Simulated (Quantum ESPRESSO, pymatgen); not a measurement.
# Which functional gets the lattice constants of ZrC right?

ZrC in the cubic space group Fm3̄m, with a = 4.700 Å, as measured (doi:10.1016/j.jssc.2012.04.047). The cell and the atoms were relaxed at zero pressure with seven functionals in Quantum ESPRESSO.

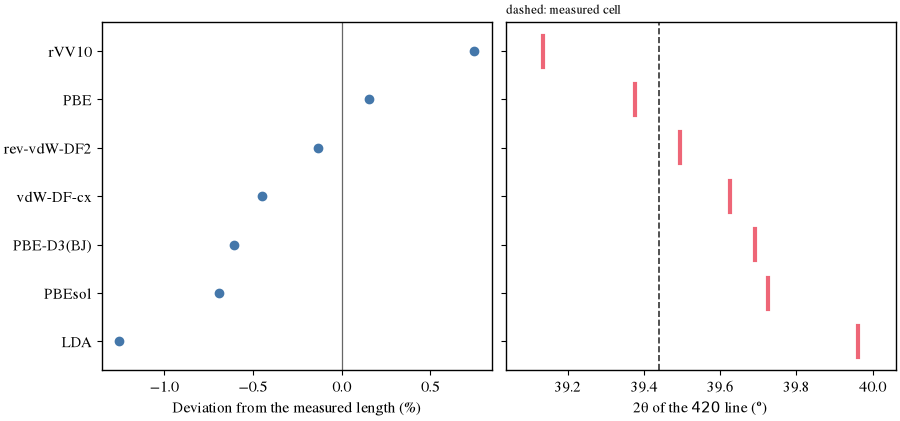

rev-vdW-DF2 and PBE come closest to the measured volume (−0.4 % and +0.5 %); LDA gives the smallest cell (−3.7 %) and rVV10 the largest (+2.3 %). LDA, PBEsol and PBE follow in their usual order: LDA binds most strongly, PBE least. The dispersion correction in PBE-D3(BJ) makes the cell's volume 2.3 % smaller than with PBE alone. In a powder pattern that matters: with Mo Kα₁ radiation (0.7093 Å) the (420) line stands at 39.44° for the measured cell and between 39.14° and 39.96° for the computed ones, a smaller cell giving the larger angle. The computed cells leave out thermal expansion and zero-point motion, which usually make a real cell slightly larger; it was measured at 298 K.

| functional | a (Å) | volume (%) |
| --- | --- | --- |
| measured | 4.700 |  |
| LDA | 4.642 | −3.7 |
| PBEsol | 4.668 | −2.1 |
| PBE-D3(BJ) | 4.672 | −1.8 |
| vdW-DF-cx | 4.679 | −1.3 |
| rev-vdW-DF2 | 4.694 | −0.4 |
| PBE | 4.708 | +0.5 |
| rVV10 | 4.736 | +2.3 |

Wall times of the underlying runs (ZrC), on shared hosts:

| program | run | level | atoms | k-mesh | cutoff | hardware | wall time |
| --- | --- | --- | --- | --- | --- | --- | --- |
| pymatgen | X-ray powder pattern | – | – | – | – | 4 threads of Arm Neoverse V1 | 2.5 s |
| Quantum ESPRESSO's pw.x | cell relaxation | PBE | 2 | 12×12×12 | 544.2 eV | 4 MPI ranks of Arm Neoverse V1 | 9.5 s |
| Quantum ESPRESSO's pw.x | cell relaxation | PBEsol | 2 | 12×12×12 | 544.2 eV | 4 MPI ranks of Arm Neoverse V1 | 11 s |
| Quantum ESPRESSO's pw.x | cell relaxation | LDA | 2 | 12×12×12 | 544.2 eV | 4 MPI ranks of Arm Neoverse V1 | 11 s |
| Quantum ESPRESSO's pw.x | cell relaxation | PBE-D3(BJ) | 2 | 12×12×12 | 544.2 eV | 4 MPI ranks of Arm Neoverse V1 | 10 s |
| Quantum ESPRESSO's pw.x | cell relaxation | vdW-DF-cx | 2 | 12×12×12 | 544.2 eV | 4 MPI ranks of Arm Neoverse V1 | 27 s |
| Quantum ESPRESSO's pw.x | cell relaxation | rVV10 | 2 | 12×12×12 | 544.2 eV | 4 MPI ranks of Arm Neoverse V1 | 17 s |
| Quantum ESPRESSO's pw.x | cell relaxation | rev-vdW-DF2 | 2 | 12×12×12 | 544.2 eV | 4 MPI ranks of Arm Neoverse V1 | 27 s |

[This study's Quantum ESPRESSO runs used version 7.5.]
